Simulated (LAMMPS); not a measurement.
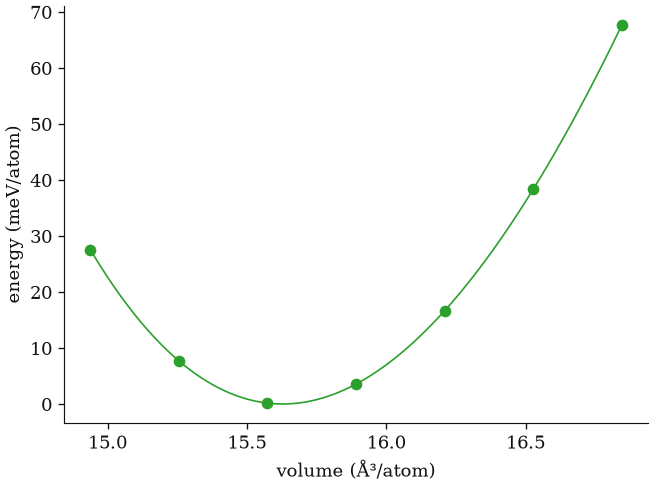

The figure shows the energy against volume for Mo, space group Im-3m (No. 229).

Structure:
```cif
data_structure
_symmetry_space_group_name_H-M 'P 1'
_symmetry_Int_Tables_number 1
_cell_length_a 2.7432
_cell_length_b 2.7432
_cell_length_c 2.7432
_cell_angle_alpha 109.471
_cell_angle_beta 109.471
_cell_angle_gamma 109.471
_cell_volume 15.89
loop_
_atom_site_label
_atom_site_type_symbol
_atom_site_fract_x
_atom_site_fract_y
_atom_site_fract_z
_atom_site_occupancy
Mo1 Mo 0.00000 0.00000 0.00000 1
```

How it was computed, with LAMMPS 22 Jul 2025 update 4: interatomic potential or force field; energies at scaled volumes of the given cell, shape and fractions fixed unless a setting frees them, counted from the fit's minimum, third-order Birch-Murnaghan fit.

method MEAM; potentials library.meam.

From this curve and the settings, what does the calculation give for the pressure at the same points?

The pressure falls from 13.37 GPa at volume 14.94 Å³/atom to −16.53 GPa at 16.85 Å³/atom, and changes sign near 15.63 Å³/atom.

```json
{"volume (Å³/atom)": "14.94", "pressure (GPa)": "13.37"}
{"volume (Å³/atom)": "15.26", "pressure (GPa)": "6.78"}
{"volume (Å³/atom)": "15.57", "pressure (GPa)": "0.93"}
{"volume (Å³/atom)": "15.89", "pressure (GPa)": "-4.26"}
{"volume (Å³/atom)": "16.21", "pressure (GPa)": "-8.86"}
{"volume (Å³/atom)": "16.53", "pressure (GPa)": "-12.93"}
{"volume (Å³/atom)": "16.85", "pressure (GPa)": "-16.53"}
```

The LAMMPS run behind this took 0.08 s of wall time on one thread of Arm Neoverse V2. The command was `lmp -in in.lammps -log none -nocite`. The host was shared with other jobs.
